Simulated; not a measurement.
## Run report: CH6FGeNSi, single-point calculation

CH6FGeNSi, multiplicity 3, SMILES N=C(F)[SiH2][GeH3], computed with UKS wB97X-V/cc-pVDZ.

The geometry comes from this level: PBE0-D4/def2-TZVP.

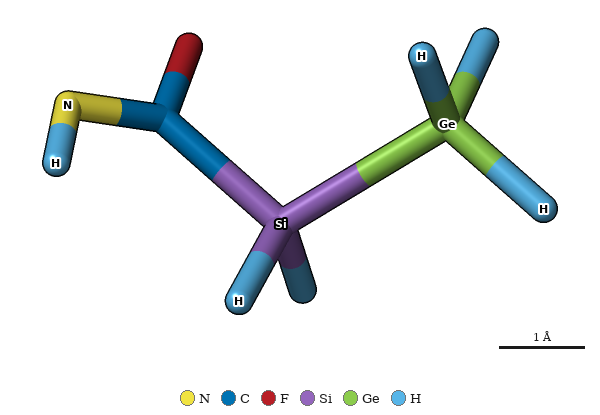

The structure (stick view, seen at a tilt). Sticks mark near contacts.

### Input
```yaml
crystal:
  periodic: [false, false, false]
  atoms:
    - {symbol: N, position_ang: [1.848021, -1.263401, 1.482471]}
    - {symbol: C, position_ang: [0.783376, -0.630348, 1.330539]}
    - {symbol: F, position_ang: [0.480814, 0.292825, 2.267485]}
    - {symbol: Si, position_ang: [-0.531396, -0.695937, -0.042091]}
    - {symbol: Ge, position_ang: [-0.620313, 1.404269, -1.157450]}
    - {symbol: H, position_ang: [1.983757, -1.931866, 0.729283]}
    - {symbol: H, position_ang: [-0.118909, -1.791461, -0.957372]}
    - {symbol: H, position_ang: [-1.838964, -1.022973, 0.580977]}
    - {symbol: H, position_ang: [-0.993295, 2.509828, -0.161053]}
    - {symbol: H, position_ang: [0.748064, 1.719773, -1.779280]}
    - {symbol: H, position_ang: [-1.675955, 1.352393, -2.273007]}
basis:
  gaussian: {orbitals: cc-pVDZ}
magnetization: {spin_polarized: true, initial_magnetization: 2}
hamiltonian: {xc: {name: wB97X-V}}
accuracy: high
```

Run on 4 threads of Intel Xeon, 15 GiB of memory available, shared host.

Launched with:
```bash
dft run in.yaml --threads 4 --pin off --events-out ev --progress --plain --max-ram 10444MiB
```

### Output
```
Functional definition: wB97X-V
  name "wB97X-V"
  cite "Mardirossian & Head-Gordon, Phys. Chem. Chem. Phys. 16, 9904 (2014) doi:10.1039/C3CP54374A"
  cite "Becke, J. Chem. Phys. 107, 8554 (1997) doi:10.1063/1.475007"
  cite "Vydrov & Van Voorhis, J. Chem. Phys. 133, 244103 (2010) doi:10.1063/1.3521275"
  parameter omega = 0.3/bohr
  parameter cx = 0.167
  parameter cx1 = 0.603
  parameter cx2 = 1.194
  parameter css0 = 0.556
  parameter css1 = -0.257
  parameter cos0 = 1.219
  parameter cos1 = -1.850
  parameter b = 6.0
  parameter c = 0.01
  exchange = spin_sum(e_x_unif_sr(omega)*poly(b97_u_x, 1 - cx, cx1, cx2)) + cx*exact_x_sr(omega) + exact_x_lr(omega)
  correlation = spin_sum(e_c_pw_same_spin*poly(b97_u_same, css0, css1))
      + integral(e_c_pw_opposite_spin*poly(b97_u_opposite, cos0, cos1)) + vv10(b, c)
2742 factors; integrals over basis functions are off by at most 8.8e-9 eV
469 factors; integrals over basis functions are off by at most 2.3e-9 eV
mean field evaluation 1: about -69716.1977 eV, gradient 3.3e1 eV
mean field evaluation 2: about -69708.6369 eV, gradient 5.2e1 eV
mean field evaluation 4: about -69722.5167 eV, gradient 4.8e0 eV
mean field evaluation 8: about -69723.0614 eV, gradient 6.5e-1 eV
mean field evaluation 16: about -69723.0832 eV, gradient 7.0e-2 eV
mean field evaluation 32: about -69723.0870 eV, gradient 4.7e-4 eV
mean field evaluation 64: about -69723.0692 eV, gradient 1.6e0 eV
mean field -69723.08695349 eV, -2562.2761855350 hartree, gradient 4.9e-8 eV, S^2 2.008914; 2 other end points of the search recorded, 0 dependent functions left out
reference -69723.08695331 eV, -2562.2761855283 hartree; 38, 36 occupied and 79, 81 virtual orbitals, 2742 factors
Total energy: -69723.08695331 eV, -2562.2761855283 hartree
```

### Key numbers

- outcome: converged
- total energy: −69723.0870 eV
- ⟨S²⟩: 2.009
- SCF solution under orbital rotations: stable
- wall time: 54 s (CPU time 3.5 min)
- peak memory: 1.4 GiB
